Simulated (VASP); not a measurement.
# VASP on CdFe: levels and jobs varied, part 3 of 3

Several runs on CdFe, each with its own level, job or cell. The cell is invented: it takes the structure of a Materials Project entry for MgCd (space group 164 there), with some of its atoms replaced by other elements, volume scaled by an estimate. It may not be a known or stable phase. Left out of this account: 1 further run (relaxation: it ended without a result to show).

VASP 6.6.1, plane waves and PAW; the level of theory is named at each step.

So far, pressure (GPa): step 2 (relaxation of the start cell) 0.00640; step 3 (second relaxation) -0.0140; step 4 (reference run) -0.0189.

## Step 6: Core-level energies (r2SCAN + SOC), changed input

This step: r2SCAN, spin-orbit coupling, spin-polarised from a noncollinear start; plane waves and PAW (Cd, Fe); invented cell (VASP 6.6.1).

Core levels shift with the potential at each site, so they tell like atoms on unlike sites apart. r2SCAN adds the kinetic-energy density, costs more than a GGA and is run with LASPH. Some settings are moved from the usual, to see what they do.

INCAR

```
SYSTEM = CdFe
PREC = Accurate
ENCUT = 400
EDIFF = 1E-05
NELM = 100
ISMEAR = -5
SIGMA = 0.01
LREAL = .FALSE.
ALGO = Normal
METAGGA = R2SCAN
LASPH = .TRUE.
LNONCOLLINEAR = .TRUE.
MAGMOM = 0 0 -0 0 0 -0 -1.612 0.429 -0.675 0.534 -0.062 -0.329
NBANDS = 52
GGA_COMPAT = .FALSE.
LSORBIT = .TRUE.
LORBMOM = .TRUE.
ISYM = -1
LMAXMIX = 4
LORBIT = 11
LWAVE = .FALSE.
LCHARG = .FALSE.
KPAR = 2
ICORELEVEL = 1
```

POSCAR

```
CdFe
1.0
    2.9397795890      0.0000000000      0.0000000000
   -1.4698897945      2.5459239069      0.0000000000
    0.0000000000      0.0000000000      9.0044922567
Cd Fe
2 2
Direct
    0.6666666700      0.3333333300      0.8494821704
    0.3333333300      0.6666666700      0.1505178296
    0.3333333300      0.6666666700      0.5924889712
    0.6666666700      0.3333333300      0.4075110288
```

KPOINTS

```
Automatic mesh
0
Gamma
8 8 3
0 0 0
```

The projector-augmented-wave data sets are Cd and Fe (PBE family, release 64).

The run is started by

```
> mpirun -np 2 vasp_ncl
```

Output:

```text
[banner, memory and clock lines left out]
running    2 mpi-ranks, on    1 nodes
[...]
|                                                                             |
|               ----> ADVICE to this user running VASP <----                  |
|                                                                             |
|     You enforced a specific xc type in the INCAR file but a different       |
|     [... a line on the potential file left out ...]
|     I HOPE YOU KNOW WHAT YOU ARE DOING!                                     |
|                                                                             |

 LDA part: xc-table for (None), standard interpolation
 POSCAR, INCAR and KPOINTS ok, starting setup
[...]
entering main loop
       N       E                     dE             d eps       ncg     rms          rms(c)
DAV:   1     0.308414553621E+03    0.30841E+03   -0.16112E+04 19968   0.149E+03
DAV:   2    -0.425307522066E+02   -0.35095E+03   -0.32826E+03 20140   0.404E+02
DAV:   3    -0.774647266638E+02   -0.34934E+02   -0.32105E+02 23152   0.156E+02
DAV:   4    -0.787090235029E+02   -0.12443E+01   -0.12245E+01 22980   0.306E+01
DAV:   5    -0.787299711979E+02   -0.20948E-01   -0.20920E-01 22336   0.352E+00    0.170E+01
 hard stop encountered!  aborting job ...
|                                                                             |
|           W    W    AA    RRRRR   N    N  II  N    N   GGGG   !!!           |
|           W    W   A  A   R    R  NN   N  II  NN   N  G    G  !!!           |
|           W    W  A    A  R    R  N N  N  II  N N  N  G       !!!           |
|           W WW W  AAAAAA  RRRRR   N  N N  II  N  N N  G  GGG   !            |
|           WW  WW  A    A  R   R   N   NN  II  N   NN  G    G                |
|           W    W  A    A  R    R  N    N  II  N    N   GGGG   !!!           |
|                                                                             |
|     The electronic self-consistency was not achieved in the given           |
|     number of steps (NELM). The forces and other quantities evaluated       |
|     might not be reliable so examine the results carefully. If you find     |
|     spurious results, we suggest increasing NELM, if you were close to      |
|     convergence or switching to a different ALGO or adjusting the           |
|     density mixing parameters otherwise.                                    |
|                                                                             |

 soft stop encountered!  aborting job ...
```

Elapsed: 11 min, on 2 MPI ranks of Intel Xeon 6975P-C (Granite Rapids), shared host.

The run was stopped at its time limit, by a STOPCAR file.

With tetrahedra SIGMA is not used.

## Step 7: A single point (PBE + D2, atoms displaced, through ASE)

This step: PBE with D2, spin-polarised from an antiferromagnetic start; plane waves and PAW (Cd, Fe); invented cell (VASP 6.6.1).

A single point gives energy, forces and stress at these settings. A dispersion term adds the long-range attraction that semilocal functionals lack. D2 adds a pairwise C6 term with fixed coefficients.

run.py

```python
import numpy as np
from ase.calculators.vasp import Vasp
from ase import Atoms
from ase.dft.bandgap import bandgap

atoms = Atoms(['Cd', 'Cd', 'Fe', 'Fe'],
              cell=[[2.93977959, 0.0, -0.0], [-1.46988979, 2.54592391, 0.0], [0.0, 0.0, 9.00449226]],
              scaled_positions=[[0.664893, 0.330259, 0.848009], [0.326033, 0.663422, 0.14784], [0.328882, 0.65756, 0.593121], [0.692179, 0.336267, 0.41237]],
              pbc=True)

calc = Vasp(
    xc='pbe',
    pp='PBE',
    prec='Accurate',
    encut=400,
    ediff=1e-06,
    nelm=100,
    ismear=1,
    sigma=0.1,
    lreal=False,
    algo='Normal',
    ivdw=10,
    nbands=28,
    ispin=2,
    lmaxmix=4,
    lorbit=11,
    lwave=False,
    lcharg=False,
    kpar=2,
    isif=2,
    pp_version='64',
    setups={'Cd': '', 'Fe': ''},
    kpts=(10, 10, 3),
    gamma=True,
    txt='vasp.out',
    magmom=[0.0, 0.0, 3.0, -3.0],
)
atoms.calc = calc

print("energy (eV):", round(atoms.get_potential_energy(), 6))
print("Fermi level (eV):", round(calc.get_fermi_level(), 4))
print("forces (eV/A):")
print(np.round(atoms.get_forces(), 4))
print("stress (GPa, Voigt, tension positive):", np.round(atoms.get_stress() * 160.21766, 3))
print("magnetic moment (muB):", round(atoms.get_magnetic_moment(), 3))
gap, p1, p2 = bandgap(calc, direct=False)
print("gap on the mesh (eV):", round(gap, 4))
```

The run is started by

```
> export ASE_VASP_COMMAND="mpirun -np 2 vasp_std"
> python run.py
```

Output:

```text
energy (eV): -18.189172
Fermi level (eV): 3.7926
forces (eV/A):
[[ 7.000e-04 -5.800e-03 -2.780e-01]
 [ 2.860e-02  7.300e-03  4.335e-01]
 [ 1.462e-01  7.560e-02  5.851e-01]
 [-1.754e-01 -7.710e-02 -7.406e-01]]
stress (GPa, Voigt, tension positive): [ 3.703  4.219  0.523 -0.167 -0.412 -0.601]
magnetic moment (muB): -0.053
gap on the mesh (eV): 0.0
```

The job ended after 2.6 min (2 MPI ranks; peak memory 0.76 GiB).

The INCAR that ASE wrote:

```
ENCUT = 400.000000
SIGMA = 0.100000
EDIFF = 1.00e-06
ALGO = Normal
GGA = PE
PREC = Accurate
ISIF = 2
ISMEAR = 1
ISPIN = 2
KPAR = 2
LMAXMIX = 4
LORBIT = 11
NBANDS = 28
NELM = 100
IVDW = 10
MAGMOM = 2*0.0000 1*3.0000 1*-3.0000
LCHARG = .FALSE.
LWAVE = .FALSE.
LREAL = .FALSE.
```

ASE turned this into the KPOINTS:

```
KPOINTS created by Atomic Simulation Environment
0
Gamma
10 10 3
0 0 0
```

vasp.out:

```text
[... set-up lines as in an earlier step ...]
 entering main loop
       N       E                     dE             d eps       ncg     rms          rms(c)
DAV:   1     0.306470257627E+03    0.30647E+03   -0.16477E+04 17024   0.134E+03
DAV:   2    -0.334537558992E+00   -0.30680E+03   -0.29029E+03 17076   0.352E+02
DAV:   3    -0.183703945628E+02   -0.18036E+02   -0.17496E+02 19200   0.109E+02
DAV:   4    -0.186603851424E+02   -0.28999E+00   -0.28927E+00 19152   0.136E+01
DAV:   5    -0.186638954617E+02   -0.35103E-02   -0.35098E-02 19012   0.140E+00    0.138E+01
DAV:   6    -0.178756977460E+02    0.78820E+00   -0.24943E+01 19068   0.484E+01    0.136E+01
DAV:   7    -0.164616312498E+02    0.14141E+01   -0.18838E+01 22956   0.326E+01    0.823E+00
DAV:   8    -0.175534348060E+02   -0.10918E+01   -0.85901E+00 24816   0.263E+01    0.179E+01
DAV:   9    -0.162915829137E+02    0.12619E+01   -0.68120E+00 24960   0.245E+01    0.381E+00
DAV:  10    -0.162781991369E+02    0.13384E-01   -0.31540E-01 20612   0.468E+00    0.169E+00
DAV:  11    -0.162721692439E+02    0.60299E-02   -0.23091E-02 22564   0.143E+00    0.782E-01
DAV:  12    -0.162706024023E+02    0.15668E-02   -0.13290E-02 23848   0.105E+00    0.252E-01
DAV:  13    -0.162710924888E+02   -0.49009E-03   -0.11469E-03 21504   0.304E-01    0.177E-01
DAV:  14    -0.162712509107E+02   -0.15842E-03   -0.51690E-04 23700   0.181E-01    0.855E-02
DAV:  15    -0.162712671737E+02   -0.16263E-04   -0.17030E-04 23952   0.113E-01    0.310E-02
DAV:  16    -0.162712655542E+02    0.16195E-05   -0.29446E-05 20668   0.396E-02    0.134E-02
DAV:  17    -0.162712663368E+02   -0.78255E-06   -0.34461E-06 13388   0.181E-02
   1 F= -.18187962E+02 E0= -.18189172E+02  d E =0.363023E-02  mag=    -0.0528
```

From OUTCAR (step 7):

```text
   k-points           NKPTS =    152   k-points in BZ     NKDIM =    152   number of bands    NBANDS=     28

   NELECT =      40.0000    total number of electrons

 E-fermi :   3.7926

 spin component 1
 k-point     1 :       0.0000    0.0000    0.0000
  band No.  band energies     occupation
    ...
     15       1.2534      1.00000
     16       1.2606      1.00000
     17       1.4834      1.00000
     18       1.5292      1.00000
     19       2.3247      1.00000
     20       3.9380     -0.02963
     21       3.9620     -0.01881
     22       4.2676     -0.00000
     23       4.5577     -0.00000
     24       4.5657     -0.00000
    ...

 k-point     2 :       0.1000   -0.0000    0.0000
  band No.  band energies     occupation
    ...
     16       1.3413      1.00000
     17       1.3887      1.00000
     18       1.5424      1.00000
     19       2.6001      1.00000
     20       3.7119      0.99168
     21       4.0158     -0.00352
     22       4.0219     -0.00277
     23       4.5568     -0.00000
     24       5.0742     -0.00000
     25       5.9648      0.00000
    ...

  Number of pair interactions contributing to vdW energy:   77815

  Edisp (eV):   -1.91670

  Total      -1.55769    -1.77480    -0.22008     0.25284     0.07033     0.17328
  in kB     -37.03168   -42.19310    -5.23194     6.01085     1.67209     4.11937
  external pressure =      -28.15 kB  Pullay stress =        0.00 kB

 POSITION                                       TOTAL-FORCE (eV/Angst)
 -----------------------------------------------------------------------------------
      1.46919      0.84081      7.63589         0.000669     -0.005775     -0.277975
     -0.01669      1.68902      1.33122         0.028576      0.007327      0.433497
      0.00030      1.67410      5.34075         0.146180      0.075596      0.585107
      1.54058      0.85611      3.71318        -0.175426     -0.077149     -0.740629
 -----------------------------------------------------------------------------------
    total drift:                                0.000241      0.000916      0.002733

  FREE ENERGIE OF THE ION-ELECTRON SYSTEM (eV)
  ---------------------------------------------------
  free  energy   TOTEN  =       -18.1879619377 eV

  energy  without entropy=      -18.1915921701  energy(sigma->0) =      -18.18917202

 magnetization (x)
# of ion       s       p       d       tot
------------------------------------------
    1       -0.012  -0.011   0.001  -0.021
    2        0.012   0.011  -0.000   0.023
    3        0.018   0.004   2.169   2.191
    4       -0.018  -0.003  -2.228  -2.250
--------------------------------------------------
tot         -0.000   0.002  -0.059  -0.057

[... 2 parts as in an earlier step ...]

[... 19 further parts left out ...]
```

Dispersion corrections of this kind ignore metallic screening and tend to overbind metals.

This step gave:

| Property | Result |
| --- | --- |
| SCF cycles | 17 |
| irreducible k-points | 152 |
| symmetry operations | 1 |
| free energy (TOTEN) | -18.19 eV |
| energy at zero smearing | -18.19 eV |
| Fermi energy | 3.793 eV |
| pressure | -2.815 GPa |
| moment of the cell, from the last line of the log | -0.0528 μB |

Spin moment in the PAW sphere by atom:

```csv
atom,spin moment in the PAW sphere (μB)
Cd1,-0.02
Cd2,0.02
Fe3,2.19
Fe4,-2.25
```

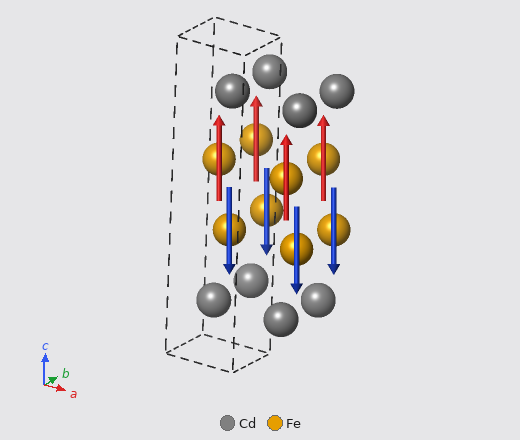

Spin moment in the PAW sphere as arrows, the longest 2.25 μB. Up and down stand for the sign. Arrows give size and sign along the axis of quantisation, drawn up and down the page. The two directions have two colours. 2×2×1 cells are drawn.

Force by atom:

```csv
atom,x (eV/Å),y (eV/Å),z (eV/Å),size
Cd1,0.001,-0.006,-0.278,0.278
Cd2,0.029,0.007,0.433,0.434
Fe3,0.146,0.076,0.585,0.608
Fe4,-0.175,-0.077,-0.741,0.765
```

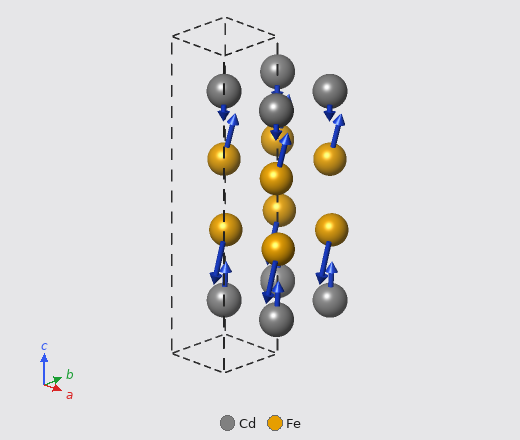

Force as arrows, the longest 0.765 eV/Å. 2×2×1 cells are drawn.

The pressure is -2.82 GPa and the largest force 0.765 eV/Å, so the cell is not at a minimum at these settings.

## Step 8: Relaxing cell and atoms (PBEsol, through ASE)

This step: PBEsol, spin-polarised from a noncollinear start; plane waves and PAW (Cd_sv_GW, Fe_sv_GW); invented cell (VASP 6.6.1).

The start need not lie at this functional's minimum. ISIF = 3 frees volume, shape and positions, and EDIFFG sets the threshold on forces and stress at which the search stops. PBEsol restores the gradient expansion of exchange and is tuned for the cells of solids.

run.py

```python
import numpy as np
from ase.calculators.vasp import Vasp
from ase.io import read

atoms = read('CdFe.cif')

calc = Vasp(
    xc='pbesol',
    pp='PBE',
    prec='Accurate',
    encut=510,
    ediff=1e-06,
    nelm=100,
    ismear=0,
    sigma=0.01,
    lreal=False,
    algo='Normal',
    lnoncollinear=True,
    nbands=88,
    gga_compat=False,
    lasph=True,
    isym=-1,
    lmaxmix=4,
    lorbit=11,
    lwave=False,
    lcharg=False,
    kpar=2,
    ibrion=2,
    nsw=60,
    isif=3,
    ediffg=-0.01,
    pp_version='64',
    setups={'Cd': '_sv_GW', 'Fe': '_sv_GW'},
    kpts=(8, 8, 3),
    gamma=True,
    txt='vasp.out',
    custom={'MAGMOM': '0 -0 0 0 0 0 -0.14 0.264 -0.115 -0.35 2.006 -1.363'},
)
atoms.calc = calc

print("energy (eV):", round(atoms.get_potential_energy(), 6))
print("Fermi level (eV):", round(calc.get_fermi_level(), 4))
print("forces (eV/A):")
print(np.round(atoms.get_forces(), 4))
print("stress (GPa, Voigt, tension positive):", np.round(atoms.get_stress() * 160.21766, 3))
print("cell (A, degrees):", np.round(atoms.cell.cellpar(), 4))
print("volume (A^3):", round(atoms.get_volume(), 4))
print("positions:")
print(np.round(atoms.get_scaled_positions(), 5))
```

CdFe.cif

```cif
data_CdFe
_cell_length_a 2.93977959
_cell_length_b 2.93977968
_cell_length_c 9.00449226
_cell_angle_alpha 90.00000000
_cell_angle_beta 90.00000000
_cell_angle_gamma 119.99999901
_space_group_name_H-M_alt 'P1'
_space_group_name_Hall 'P 1'
_space_group_IT_number 1
loop_
_space_group_symop_operation_xyz
'x,y,z'
loop_
_atom_site_label
_atom_site_type_symbol
_atom_site_symmetry_multiplicity
_atom_site_Wyckoff_symbol
_atom_site_fract_x
_atom_site_fract_y
_atom_site_fract_z
_atom_site_occupancy
Cd1 Cd 1 a 0.6666666700 0.3333333300 0.8494821704 1
Cd2 Cd 1 a 0.3333333300 0.6666666700 0.1505178296 1
Fe1 Fe 1 a 0.3333333300 0.6666666700 0.5924889712 1
Fe2 Fe 1 a 0.6666666700 0.3333333300 0.4075110288 1
```

PAW data sets: Cd_sv_GW and Fe_sv_GW (PBE family, release 64).

The run is started by

```
> export ASE_VASP_COMMAND="mpirun -np 2 vasp_ncl"
> python run.py
```

Wall time 11 min (2 MPI ranks).

ASE turned this into the INCAR:

```
ENCUT = 510.000000
SIGMA = 0.010000
EDIFF = 1.00e-06
EDIFFG = -1.00e-02
ALGO = Normal
GGA = PS
PREC = Accurate
IBRION = 2
ISIF = 3
ISMEAR = 0
ISYM = -1
KPAR = 2
LMAXMIX = 4
LORBIT = 11
NBANDS = 88
NELM = 100
NSW = 60
LASPH = .TRUE.
LCHARG = .FALSE.
LWAVE = .FALSE.
LNONCOLLINEAR = .TRUE.
GGA_COMPAT = .FALSE.
LREAL = .FALSE.
MAGMOM = 0 -0 0 0 0 0 -0.14 0.264 -0.115 -0.35 2.006 -1.363  # <Custom ASE key>
```

The KPOINTS that ASE wrote:

```
KPOINTS created by Atomic Simulation Environment
0
Gamma
8 8 3
0 0 0
```

vasp.out:

```text

```

The run was cut off at its time limit.

More ranks or a longer limit would be the way on.

## Step 9: Outcome

| Item | Value |
| --- | --- |
| relaxed volume (PBE, 10×10×3 mesh, ferromagnetic start) | 16.85 Å³/atom |
| relaxed conventional cell a, b, c (PBE, 10×10×3 mesh, ferromagnetic start) | 2.940, 2.940, 9.004 Å; angles 90.0, 90.0, 120.0° |
| space group after relaxing, within 0.02 Å (held by the run) (PBE, 10×10×3 mesh, ferromagnetic start) | P-3m1 (No. 164) |
| pressure (PBE, 10×10×3 mesh, ferromagnetic start) | -0.0189 GPa |
| moment of the cell (PBE, 10×10×3 mesh, ferromagnetic start) | 5.21 μB |
| largest site moment (PBE, 10×10×3 mesh, ferromagnetic start) | 2.62 μB on Fe3 |
| pressure (PBE + D2, 10×10×3 mesh, atoms displaced, antiferromagnetic start) | -2.82 GPa (xx, yy, zz: -3.70, -4.22, -0.52) |
| moment of the cell (PBE + D2, 10×10×3 mesh, atoms displaced, antiferromagnetic start) | -0.0528 μB |
| largest site moment (PBE + D2, 10×10×3 mesh, atoms displaced, antiferromagnetic start) | -2.25 μB on Fe4 |

In words: Total energies from different functionals or data sets have different zeros and can't be compared. Not obtained: core-level energies (r2SCAN + SOC), changed input, because the run hit its time limit. Relaxation of the start cell: The cell grew by 5.2 % in volume. First to last step the energy falls by 1.010 eV; the largest move, 0.33 Å, is that of Fe3 and 1 other atom alike. Relaxation of the start cell: Of the spin moment in the PAW sphere by atom, the largest in size is 2.62 μB, on Fe3. A single point (PBE + D2, atoms displaced, through ASE): Of the spin moment in the PAW sphere by atom, the largest in size is -2.25 μB, on Fe4. Spin-orbit coupling is left out; it would split some degenerate bands. The k-sampling is coarse for a metal, so the Fermi level, moments, pressures and the shape of the cell carry errors. Only the typed magnetic starts were tried, so the magnetic ground state may differ and with it the other results. No search among competing phases was made. All values are for a static lattice at zero temperature.

[Lines on the potential files, build, host, timing and source positions are cut from VASP's logs without a mark.]

[Logs are printed without paths, hosts, clocks, repeated set-up lines and the standing remarks that a program may print on its own settings, such as how far it seeks lower states.]

[Hosts, paths, dates, database ids (printed as entryN), source tags and the programs' standing remarks are cut or masked in the printed files.]

[A measured line is paired with the nearest computed mode of its activity, which favours agreement.]

[In band tables of VASP the shares of atoms and orbitals are scaled to a sum of 1 inside the atoms' spheres.]
